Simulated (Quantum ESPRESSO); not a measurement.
# X-ray emission from the valence band of 1T-PtSe₂ monolayer

1T-PtSe₂ monolayer; a = 3.724 Å in the plane. Calculated in Quantum ESPRESSO with the PBEsol functional (a plane-wave cutoff of 544 eV and 12 × 12 × 1 k-points). Each emission line was made from the density of states around the emitting atom, broadened by 0.2 eV (Gaussian, full width) and by the core hole's lifetime, without transition matrix elements; energies count from the valence-band top, not from the core level.

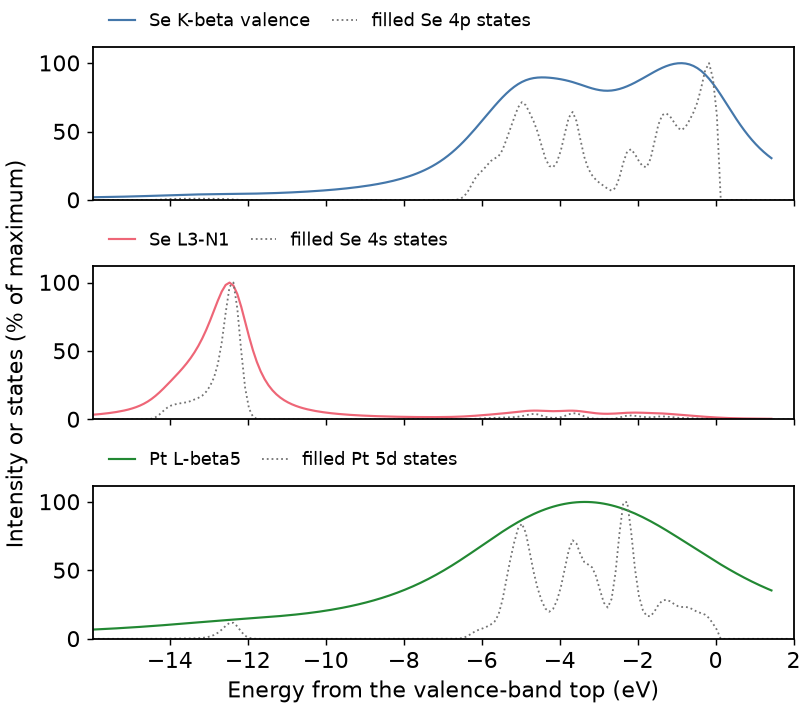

Maxima of at least 15 % of a line's height: Se K-beta valence at −4.4 eV (90 %) and −0.9 eV (100 %); Se L3-N1 at −12.5 eV; Pt L-beta5 at −3.3 eV. Each line shows only some of the states around its own atom: Se K-beta valence the p states of Se; Se L3-N1 the s states of Se; Pt L-beta5 the d states of Pt.

Spin–orbit coupling is left out; with Pt it would split and shift some states.

Measured cost of this study's runs, whether or not they are used above (PBEsol, PtSe2, 3 atoms, k-mesh 12×12×1, cutoff 544.2 eV), all on 4 MPI ranks of Intel Xeon at 2.70GHz, shared host:

| program | run | wall time |
| --- | --- | --- |
| Quantum ESPRESSO's pw.x | SCF | 41 s |
| Quantum ESPRESSO's projwfc.x | projections | 2.2 s |

Each time is that of one step. Some steps read the files of earlier runs, which need not all be listed here.

[This study's Quantum ESPRESSO runs used version 7.5.]
